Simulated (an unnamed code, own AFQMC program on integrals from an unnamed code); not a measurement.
# Si2H2 (singlet): quantum Monte Carlo beside coupled cluster at scale of all distances = 1.776, cc-pVDZ

Aim: compute Si2H2 (singlet) with auxiliary-field quantum Monte Carlo on the same integrals as coupled cluster, and set the energies side by side.

The runs use the unnamed code, Gaussian basis, and an in-house AFQMC program on its integrals; all values are calculated; cc-pVDZ, frozen cores.

Plan: PBE (unrestricted); r2SCAN (unrestricted); PBE0 (unrestricted); B3LYP (unrestricted); wB97M-V (unrestricted); B2PLYP (unrestricted); CCSD(T) on RHF; Phaseless AFQMC, CISD trial on RHF; Phaseless AFQMC, single-determinant trial on RHF; UHF; CCSD(T) on UHF; Phaseless AFQMC, CISD trial on UHF.

18 further runs of the same task are left out: 18 that didn't finish. Runs told in other sessions of the task aren't counted.

## (1) The geometry

The geometry derives from a PBE0/def2-TZVP stationary point (not a proven minimum). All distances are scaled together.

4 atoms, charge 0, spin multiplicity 1.

Atoms are counted from 1 here; the program's logs count them from 0.

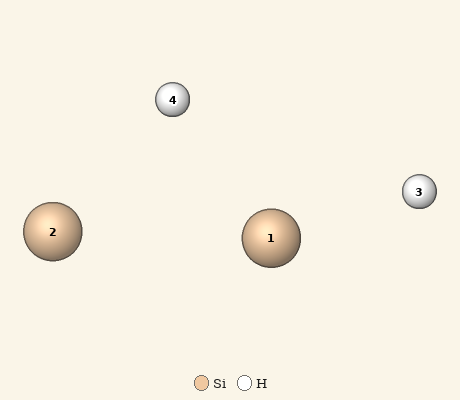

The structure; silicon light orange, hydrogen white; atoms are numbered from 1 in the order of the file.

## (2) PBE (unrestricted)

File in.yaml:

```yaml
crystal:
  periodic: [false, false, false]
  atoms:
    - {symbol: Si, position_ang: [0.000000, 0.113831, 1.785567]}
    - {symbol: Si, position_ang: [0.000000, -0.008244, -1.944434]}
    - {symbol: H, position_ang: [0.000000, -0.678142, 4.316057]}
    - {symbol: H, position_ang: [0.000000, -2.263958, 0.110647]}
basis:
  gaussian: {orbitals: cc-pVDZ}
magnetization: {spin_polarized: true, initial_magnetization: 0}
hamiltonian: {xc: {name: PBE}}
output: {orbitals: {seedname: orbitals}}
```

Command:

```
$ dft run in.yaml --threads 1 --pin off --events-out ev --progress --plain --max-ram 1382MiB
```

The log of the run:

```text
Functional definition: PBE
  name "PBE"
  cite "Perdew, Burke & Ernzerhof, Phys. Rev. Lett. 77, 3865 (1996) doi:10.1103/PhysRevLett.77.3865"
  parent pbe
  parameter kappa = 0.804
  parameter beta = 0.06672455060314922
  exchange = pbe_x(kappa = kappa, mu = beta*pi^2/3)
  correlation = pbe_c(beta = beta)
459 factors; integrals over basis functions are off by at most 7.8e-4 eV
mean field evaluation 1: about -15763.6971 eV, gradient 1.6e1 eV
mean field evaluation 2: about -15734.3839 eV, gradient 4.7e1 eV
mean field evaluation 4: about -15746.3050 eV, gradient 4.0e1 eV
mean field evaluation 8: about -15768.1960 eV, gradient 3.8e-1 eV
mean field evaluation 16: about -15768.5309 eV, gradient 2.8e0 eV
mean field evaluation 32: about -15769.2583 eV, gradient 1.6e-1 eV
mean field evaluation 64: about -15769.1942 eV, gradient 2.4e-1 eV
mean field evaluation 96: about -15768.2061 eV, gradient 1.1e-1 eV
mean field evaluation 128: about -15768.8773 eV, gradient 1.3e-2 eV
mean field evaluation 160: about -15768.8866 eV, gradient 4.1e-1 eV
mean field evaluation 192: about -15768.2663 eV, gradient 9.6e-1 eV
mean field evaluation 224: about -15767.1509 eV, gradient 4.1e0 eV
mean field evaluation 256: about -15767.5274 eV, gradient 2.7e0 eV
mean field evaluation 288: about -15769.1571 eV, gradient 2.1e-1 eV
mean field -15769.26299984 eV, -579.5097264536 hartree, gradient 2.3e-6 eV, S^2 1.241943; 20 other end points of the search recorded, 0 dependent functions left out
reference -15769.26303933 eV, -579.5097279051 hartree; 15, 15 occupied and 31, 31 virtual orbitals, 459 factors
Total energy: -15769.26303933 eV, -579.5097279051 hartree
```

It took 27 s on 1 thread of Intel Xeon Platinum 8175M at 2.50GHz (Skylake/Cascade Lake), shared host.

From the report: ⟨S²⟩ of the determinant 1.242 (pure singlet: 0.00). The determinant of PBE (⟨S²⟩ 1.24) is far from a pure spin state, so its energy mixes those of several spin states; that is harmless only where they are near-degenerate.

## (3) r2SCAN (unrestricted)

Edit in.yaml of step 2 so:

```diff
@@ -10,3 +10,2 @@
 magnetization: {spin_polarized: true, initial_magnetization: 0}
-hamiltonian: {xc: {name: PBE}}
-output: {orbitals: {seedname: orbitals}}
+hamiltonian: {xc: {name: r2SCAN}}
```

The command is unchanged.

The log of the run (excerpt; [...] marks lines left out):

```text
Functional definition: r2SCAN
  name "r2SCAN"
  cite "Furness, Kaplan, Ning, Perdew & Sun, J. Phys. Chem. Lett. 11, 8208 (2020) doi:10.1021/acs.jpclett.0c02405"
  cite "Furness, Kaplan, Ning, Perdew & Sun, J. Phys. Chem. Lett. 11, 9248 (2020) doi:10.1021/acs.jpclett.0c03077"
  parent r2scan
[...]
459 factors; integrals over basis functions are off by at most 7.8e-4 eV
[...]
mean field -15775.55785663 eV, -579.7410581740 hartree, gradient 1.9e-6 eV, S^2 2.034604; 18 other end points of the search recorded, 0 dependent functions left out
reference -15775.55786901 eV, -579.7410586289 hartree; 15, 15 occupied and 31, 31 virtual orbitals, 459 factors
Total energy: -15775.55786901 eV, -579.7410586289 hartree
```

Run time: 57 s. Hardware: 1 thread of Intel Xeon Platinum 8175M at 2.50GHz (Skylake/Cascade Lake), shared host.

From the report: ⟨S²⟩ of the determinant 2.035 (pure singlet: 0.00). The determinant of r2SCAN (⟨S²⟩ 2.03) is far from a pure spin state, so its energy mixes those of several spin states; that is harmless only where they are near-degenerate.

## (4) PBE0 (unrestricted)

Edit in.yaml of step 3 so:

```diff
@@ -10,2 +10,3 @@
 magnetization: {spin_polarized: true, initial_magnetization: 0}
-hamiltonian: {xc: {name: r2SCAN}}
+hamiltonian: {xc: {name: PBE0}}
+output: {orbitals: {seedname: orbitals}}
```

Same command.

The log of the run (excerpt; [...] marks lines left out):

```text
Functional definition: PBE0
  name "PBE0"
  cite "Adamo & Barone, J. Chem. Phys. 110, 6158 (1999) doi:10.1063/1.478522"
  cite "Perdew, Burke & Ernzerhof, Phys. Rev. Lett. 77, 3865 (1996) doi:10.1103/PhysRevLett.77.3865"
  parent pbe
[...]
459 factors; integrals over basis functions are off by at most 7.8e-4 eV
[...]
mean field -15770.24835367 eV, -579.5459375391 hartree, gradient 8.9e-6 eV, S^2 2.036487; 17 other end points of the search recorded, 0 dependent functions left out
reference -15770.24838331 eV, -579.5459386285 hartree; 15, 15 occupied and 31, 31 virtual orbitals, 459 factors
Total energy: -15770.24838331 eV, -579.5459386285 hartree
```

It took 35 s on 1 thread of Intel Xeon Platinum 8175M at 2.50GHz (Skylake/Cascade Lake), shared host.

From the report: ⟨S²⟩ of the determinant 2.036 (pure singlet: 0.00). The determinant of PBE0 (⟨S²⟩ 2.04) is far from a pure spin state, so its energy mixes those of several spin states; that is harmless only where they are near-degenerate.

## (5) B3LYP (unrestricted)

Edit in.yaml of step 4 so:

```diff
@@ -10,3 +10,2 @@
 magnetization: {spin_polarized: true, initial_magnetization: 0}
-hamiltonian: {xc: {name: PBE0}}
-output: {orbitals: {seedname: orbitals}}
+hamiltonian: {xc: {name: B3LYP}}
```

Launched as before.

The log of the run (excerpt; [...] marks lines left out):

```text
Functional definition: B3LYP
  name "B3LYP"
  cite "Stephens, Devlin, Chabalowski & Frisch, J. Phys. Chem. 98, 11623 (1994) doi:10.1021/j100096a001"
  cite "Becke, Phys. Rev. A 38, 3098 (1988) doi:10.1103/PhysRevA.38.3098"
  cite "Lee, Yang & Parr, Phys. Rev. B 37, 785 (1988) doi:10.1103/PhysRevB.37.785"
  cite "Vosko, Wilk & Nusair, Can. J. Phys. 58, 1200 (1980) doi:10.1139/p80-159"
[...]
459 factors; integrals over basis functions are off by at most 7.8e-4 eV
[...]
mean field -15778.33449765 eV, -579.8430978492 hartree, gradient 2.4e-6 eV, S^2 1.783379; 25 other end points of the search recorded, 0 dependent functions left out
reference -15778.33475563 eV, -579.8431073299 hartree; 15, 15 occupied and 31, 31 virtual orbitals, 459 factors
Total energy: -15778.33475563 eV, -579.8431073299 hartree
```

It took 65 s on 1 thread of Intel Xeon Platinum 8175M at 2.50GHz (Skylake/Cascade Lake), shared host.

From the report: ⟨S²⟩ of the determinant 1.783 (pure singlet: 0.00). The determinant of B3LYP (⟨S²⟩ 1.78) is far from a pure spin state, so its energy mixes those of several spin states; that is harmless only where they are near-degenerate.

## (6) wB97M-V (unrestricted)

Edit in.yaml of step 5 so:

```diff
@@ -10,2 +10,3 @@
 magnetization: {spin_polarized: true, initial_magnetization: 0}
-hamiltonian: {xc: {name: B3LYP}}
+hamiltonian: {xc: {name: wB97M-V}}
+output: {orbitals: {seedname: orbitals}}
```

Launched as before.

The log of the run (excerpt; [...] marks lines left out):

```text
Functional definition: wB97M-V
  name "wB97M-V"
  cite "Mardirossian & Head-Gordon, J. Chem. Phys. 144, 214110 (2016) doi:10.1063/1.4952647"
  cite "Becke, J. Chem. Phys. 107, 8554 (1997) doi:10.1063/1.475007"
  cite "Vydrov & Van Voorhis, J. Chem. Phys. 133, 244103 (2010) doi:10.1063/1.3521275"
  # Of w^i u^j: cxij and so on, Table III.
[...]
  gx(w, u) = 1 - cx + cx01*u + cx10*w
  gss(w, u) = css00 + css04*u^4 + css10*w + css20*w^2 + css43*w^4*u^3
  gos(w, u) = cos00 + cos10*w + (cos20 + cos21*u)*w^2 + (cos60 + cos61*u)*w^6
[...]
      + integral(e_c_pw_mod_opposite_spin*gos(b97_w_opposite, b97_u_opposite)) + vv10(b, c)
459 factors; integrals over basis functions are off by at most 7.8e-4 eV
166 factors; integrals over basis functions are off by at most 2.1e-5 eV
[...]
mean field -15775.38431063 eV, -579.7346804762 hartree, gradient 4.3e-6 eV, S^2 1.972977; 15 other end points of the search recorded, 0 dependent functions left out
reference -15775.38434917 eV, -579.7346818925 hartree; 15, 15 occupied and 31, 31 virtual orbitals, 459 factors
Total energy: -15775.38434917 eV, -579.7346818925 hartree
```

It took 2.6 min on 1 thread of Intel Xeon Platinum 8175M at 2.50GHz (Skylake/Cascade Lake), shared host.

From the report: ⟨S²⟩ of the determinant 1.973 (pure singlet: 0.00). The determinant of wB97M-V (⟨S²⟩ 1.97) is far from a pure spin state, so its energy mixes those of several spin states; that is harmless only where they are near-degenerate.

## (7) B2PLYP (unrestricted)

Edit in.yaml of step 6 so:

```diff
@@ -10,3 +10,3 @@
 magnetization: {spin_polarized: true, initial_magnetization: 0}
-hamiltonian: {xc: {name: wB97M-V}}
-output: {orbitals: {seedname: orbitals}}
+hamiltonian: {xc: {name: B2PLYP}}
+correlation: {electrons: outside_noble_gas}
```

Launched as before.

The log of the run (excerpt; [...] marks lines left out):

```text
Functional definition: B2PLYP
  name "B2PLYP"
  cite "Grimme, J. Chem. Phys. 124, 034108 (2006) doi:10.1063/1.2148954"
  cite "Becke, Phys. Rev. A 38, 3098 (1988) doi:10.1103/PhysRevA.38.3098"
  cite "Lee, Yang & Parr, Phys. Rev. B 37, 785 (1988) doi:10.1103/PhysRevB.37.785"
[...]
459 factors; integrals over basis functions are off by at most 7.8e-4 eV
[...]
mean field -15768.92816272 eV, -579.4974214166 hartree, gradient 1.0e-9 eV, S^2 2.326757; 29 other end points of the search recorded, 0 dependent functions left out
10 core orbitals not correlated: weight in the atoms' cores, before any rotation towards them, 1.000 or more for the frozen orbitals, at most 0.000 for the correlated occupied ones
reference -15768.92832593 eV, -579.4974274144 hartree; 5, 5 occupied and 31, 31 virtual orbitals, 459 factors
second order -3.89540480 eV of doubles, -0.00000000 eV of singles
Total energy: -15769.98008522 eV, -579.5360788556 hartree
```

Wall time 94 s (1 thread of Intel Xeon Platinum 8175M at 2.50GHz (Skylake/Cascade Lake), shared host).

From the report: ⟨S²⟩ of the determinant 2.327 (pure singlet: 0.00). The determinant of B2PLYP (⟨S²⟩ 2.33) is far from a pure spin state, so its energy mixes those of several spin states; that is harmless only where they are near-degenerate.

## (8) CCSD(T) on RHF

Edit in.yaml of step 7 so:

```diff
@@ -9,4 +9,3 @@
   gaussian: {orbitals: cc-pVDZ}
-magnetization: {spin_polarized: true, initial_magnetization: 0}
-hamiltonian: {xc: {name: B2PLYP}}
-correlation: {electrons: outside_noble_gas}
+magnetization: {spin_polarized: false}
+correlation: {method: ccsd_t, electrons: outside_noble_gas, hamiltonian_folder: ham}
```

The command is unchanged.

The log of the run (excerpt; [...] marks lines left out):

```text
Functional definition: HF
  name "HF"
  cite "Fock, Z. Phys. 61, 126 (1930) doi:10.1007/BF01340294"
  parent pbe
[...]
459 factors; integrals over basis functions are off by at most 7.8e-4 eV
[...]
mean field -15743.78722919 eV, -578.5735091505 hartree, gradient 2.9e-6 eV, S^2 0.000000; 14 other end points of the search recorded, 0 dependent functions left out; unrestricted orbitals would lower it
[...]
determinant -15743.78722919 eV, -578.5735091505 hartree, with singles and doubles -15750.44995019 eV, -578.8183596311 hartree
determinant -15743.56981827 eV, -578.5655194465 hartree, with singles and doubles -15750.51907065 eV, -578.8208997611 hartree
determinant -15742.76991516 eV, -578.5361235494 hartree, with singles and doubles -15750.07652780 eV, -578.8046366113 hartree
determinant -15743.78722919 eV, -578.5735091505 hartree, with singles and doubles -15750.63095141 eV, -578.8250113030 hartree
determinant -15743.56981827 eV, -578.5655194465 hartree, with singles and doubles -15750.55859017 eV, -578.8223520767 hartree
determinant -15742.76991516 eV, -578.5361235494 hartree, with singles and doubles -15750.25089956 eV, -578.8110446552 hartree
[...]
unrestricted determinant -15747.53689369 eV, -578.7113067791 hartree, S^2 2.7066
10 core orbitals not correlated: weight in the atoms' cores, before any rotation towards them, 1.000 or more for the frozen orbitals, at most 0.000 for the correlated occupied ones
reference -15743.78722919 eV, -578.5735091505 hartree; 5, 5 occupied and 31, 31 virtual orbitals, 459 factors
second order -4.60354865 eV of doubles, -0.00000000 eV of singles
cycle   1  -6.84372169 eV  change    5.3e-7 eV  update   4.6e-6
perturbative correction -0.69705369 eV, -0.0256162505 hartree
WARN: the results are in doubt because among natural orbitals the method converges to other amplitudes
Total energy: -15751.32800457 eV, -578.8506275342 hartree
In doubt: among natural orbitals the method converges to other amplitudes
```

It took 20 s on 1 thread of Intel Xeon Platinum 8175M at 2.50GHz (Skylake/Cascade Lake), shared host.

From the report: correlation -7.5408 eV; T1 0.125; largest double amplitude 0.21. Mind the lines of doubt at the end of the log.

This run also writes the integrals to the folder ham.

## (9) Phaseless AFQMC, CISD trial on RHF

It reads the integrals that the CCSD(T) run on this determinant wrote.

Command:

```
$ afqmc ham --method phaseless --trial cisd --walkers 60 --populations 1 --least-time 40 --time-step 0.005 --steps-per-block 50 --equilibration-blocks 40 --max-blocks 300 --target-error 0.00076 --factor-cut 1e-05 --seed 2762 --release-times 0.24,0.51,0.99,1.62,2.4 --release-step 0.03 --release-every 4 --taylor-order 6
```

The log of the run:

```text
orbitals 36  electrons 5 5  factors 228 of 459
reference energy -578.57350915 Eh
CCSD correlation -0.25150172 Eh in 35 cycles, weight of the determinant in the CISD state 0.5039
energy of the start -578.825011 Eh
 block  time / (1/Eh)  mean weight  energy / Eh
     1     0.250  0.9988  -578.818093
     2     0.500  1.0000  -578.816261
     3     0.750  1.0014  -578.816504
     4     1.000  0.9998  -578.815685
     5     1.250  1.0015  -578.816555
     6     1.500  0.9994  -578.818558
     7     1.750  1.0018  -578.825518
     8     2.000  0.9996  -578.831878
     9     2.250  0.9992  -578.829165
    10     2.500  1.0002  -578.825541
    17     4.250  1.0013  -578.829958
    25     6.250  1.0002  -578.831276
    33     8.250  0.9989  -578.834513
    41    10.250  0.9989  -578.825825
    49    12.250  0.9988  -578.826947
    57    14.250  0.9998  -578.852413
    65    16.250  0.9987  -578.841420
    73    18.250  1.0025  -578.832541
    81    20.250  1.0042  -578.844850
    89    22.250  1.0002  -578.839357
    97    24.250  1.0002  -578.819018
   105    26.250  0.9974  -578.830852
   113    28.250  0.9993  -578.813419
   121    30.250  1.0023  -578.819376
   129    32.250  1.0001  -578.835923
   137    34.250  0.9986  -578.807442
   145    36.250  0.9992  -578.824151
   153    38.250  0.9987  -578.829352
   161    40.250  0.9972  -578.824153
   169    42.250  1.0005  -578.851916
   177    44.250  0.9990  -578.827873
   185    46.250  1.0014  -578.807077
   193    48.250  0.9991  -578.825800
   201    50.250  0.9995  -578.827798
   209    52.250  1.0011  -578.831322
   217    54.250  1.0032  -578.816298
   225    56.250  1.0018  -578.826326
   233    58.250  1.0027  -578.809806
   241    60.250  1.0016  -578.838066
   249    62.250  0.9974  -578.834067
   257    64.250  0.9840  -578.823293
   265    66.250  0.9991  -578.830416
   273    68.250  1.0013  -578.842374
   281    70.250  0.9973  -578.818213
   289    72.250  0.9973  -578.811139
   297    74.250  1.0001  -578.827309
   305    76.250  1.0011  -578.801546
   313    78.250  0.9957  -578.781754
   321    80.250  0.9995  -578.819612
   329    82.250  0.9983  -578.831423
   337    84.250  1.0049  -578.862552
blocks merged  error / Eh  count
     1  0.000846  300
     2  0.001051  150
     4  0.001285  75
     8  0.001507  37
    16  0.001772  18
    32  0.001916  9
released: time / (1/Eh)  energy / Eh  error  mean overlap
  0.24  -578.832238  0.001850  1.0048
  0.51  -578.831882  0.002361  1.0064
  0.99  -578.833248  0.002542  0.9964
  1.62  -578.835562  0.003526  1.0029
  2.40  -578.839711  0.006194  1.0407
energy -578.828715 +/- 0.001772 Eh
```

Energy -15750.7317 ± 0.0482 eV. Caveats: constraint bias not in the error; error above the target; other amplitudes.

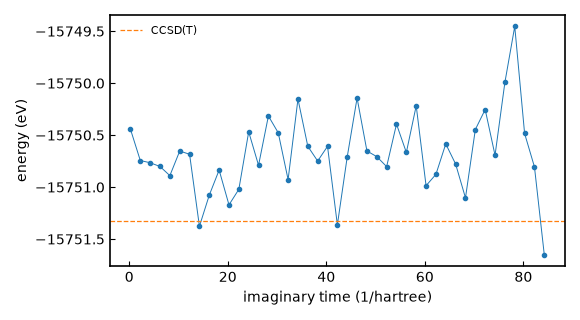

Block energies along the walk.

## (10) Phaseless AFQMC, single-determinant trial on RHF

It reads the integrals that the CCSD(T) run on this determinant wrote.

Command:

```
$ afqmc ham --method phaseless --trial hf --walkers 120 --populations 1 --least-time 40 --time-step 0.005 --steps-per-block 20 --equilibration-blocks 160 --max-blocks 600 --target-error 0.00228 --factor-cut 1e-05 --seed 5105 --taylor-order 6
```

The log of the run:

```text
orbitals 36  electrons 5 5  factors 228 of 459
reference energy -578.57350915 Eh
CCSD correlation -0.25150172 Eh in 35 cycles, weight of the determinant in the CISD state 0.5039
energy of the start -578.573509 Eh
 block  time / (1/Eh)  mean weight  energy / Eh
     1     0.100  1.0000  -578.596403
     2     0.200  0.9998  -578.616127
     3     0.300  1.0009  -578.634397
     4     0.400  1.0001  -578.646538
     5     0.500  1.0005  -578.658263
     6     0.600  1.0015  -578.671117
     7     0.700  0.9998  -578.681678
     8     0.800  1.0001  -578.686511
     9     0.900  1.0011  -578.697130
    10     1.000  1.0004  -578.703159
    20     2.000  0.9990  -578.744866
    39     3.900  0.9997  -578.792898
    58     5.800  0.9997  -578.780677
    77     7.700  0.9986  -578.796724
    96     9.600  0.9998  -578.837804
   115    11.500  1.0004  -578.837292
   134    13.400  1.0008  -578.786190
   153    15.300  1.0002  -578.806747
   172    17.200  1.0017  -578.842234
   191    19.100  0.9990  -578.797602
   210    21.000  0.9986  -578.829751
   229    22.900  1.0012  -578.846543
   248    24.800  0.9990  -578.823843
   267    26.700  1.0005  -578.788679
   286    28.600  1.0008  -578.791748
   305    30.500  0.9999  -578.778791
   324    32.400  1.0003  -578.849279
   343    34.300  1.0013  -578.822951
   362    36.200  1.0005  -578.824515
   381    38.100  0.9986  -578.809105
   400    40.000  1.0010  -578.791122
   419    41.900  1.0000  -578.872317
   438    43.800  0.9980  -578.802498
   457    45.700  0.9998  -578.885561
   476    47.600  1.0008  -578.804329
   495    49.500  1.0014  -578.805725
   514    51.400  0.9980  -578.824366
   533    53.300  1.0018  -578.785814
   552    55.200  1.0007  -578.809270
   571    57.100  1.0000  -578.776144
   590    59.000  0.9995  -578.812842
   609    60.900  1.0015  -578.812124
   628    62.800  0.9971  -578.830421
   647    64.700  1.0026  -578.869930
   666    66.600  0.9983  -578.876337
   685    68.500  0.9966  -578.825465
   704    70.400  0.9998  -578.812492
   723    72.300  1.0010  -578.831322
   742    74.200  1.0005  -578.800857
blocks merged  error / Eh  count
     1  0.001097  600
     2  0.001438  300
     4  0.001819  150
     8  0.002218  75
    16  0.002677  37
    32  0.003083  18
    64  0.003949  9
energy -578.816812 +/- 0.003083 Eh
```

Energy -15750.4078 ± 0.0839 eV. Caveats: constraint bias not in the error; other amplitudes. The error still grows with block length (0.0728 to 0.1075 eV), so the bar may be too small.

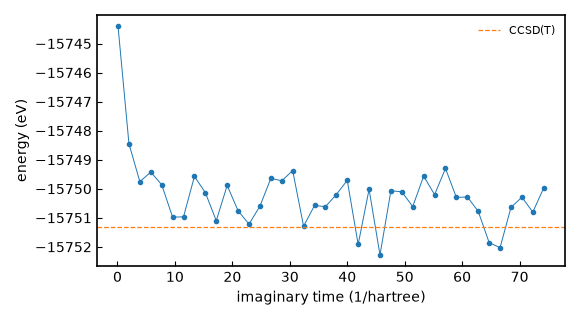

Block energies along the walk.

## (11) UHF

Edit in.yaml of step 8 so:

```diff
@@ -9,3 +9,4 @@
   gaussian: {orbitals: cc-pVDZ}
-magnetization: {spin_polarized: false}
-correlation: {method: ccsd_t, electrons: outside_noble_gas, hamiltonian_folder: ham}
+magnetization: {spin_polarized: true, initial_magnetization: 0}
+hamiltonian: {xc: hf}
+output: {orbitals: {seedname: orbitals}}
```

Command:

```
$ dft run in.yaml --threads 1 --pin off --events-out ev --progress --plain --max-ram 1382MiB
```

The log of the run (excerpt; [...] marks lines left out):

```text
Functional definition: HF
  name "HF"
  cite "Fock, Z. Phys. 61, 126 (1930) doi:10.1007/BF01340294"
  parent pbe
[...]
459 factors; integrals over basis functions are off by at most 7.8e-4 eV
[...]
mean field -15747.53689369 eV, -578.7113067792 hartree, gradient 2.7e-6 eV, S^2 2.706581; 15 other end points of the search recorded, 0 dependent functions left out
reference -15747.53689369 eV, -578.7113067792 hartree; 15, 15 occupied and 31, 31 virtual orbitals, 459 factors
Total energy: -15747.53689369 eV, -578.7113067792 hartree
```

It took 12 s on 1 thread of Intel Xeon Platinum 8175M at 2.50GHz (Skylake/Cascade Lake), shared host.

From the report: ⟨S²⟩ of the determinant 2.707 (pure singlet: 0.00). The determinant of HF (⟨S²⟩ 2.71) is far from a pure spin state, so its energy mixes those of several spin states; that is harmless only where they are near-degenerate.

(Part 1 of 2 ends here.)
